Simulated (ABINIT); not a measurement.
# The crystal structure of RbAu

RbAu (space group Pm3̄m, No. 221); a = 4.083 Å. The picture shows the structure after relaxing cell and atoms with PBE with D3(BJ) dispersion in ABINIT.

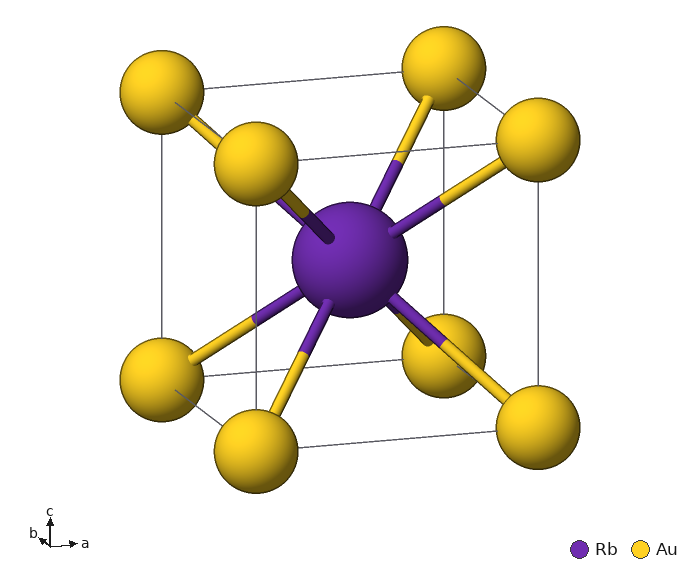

The frame is the conventional cell.

Around each Rb lie eight Au and six Rb, eight at 3.54 Å and six at 4.08 Å. Around each Au lie eight Rb, at the corners of a regular cube, 3.54 Å away.

With 1 formula unit in a cell of 68.1 Å³ the density is 6.89 g/cm³.

Cost of the run (ABINIT, relax cell and atoms, PBE+D3(BJ), RbAu, 2 atoms, k-mesh 6×6×6, cutoff 544.2 eV): 29 s of wall time on 4 MPI ranks of Intel Xeon Platinum 8488C (Sapphire Rapids), shared host.
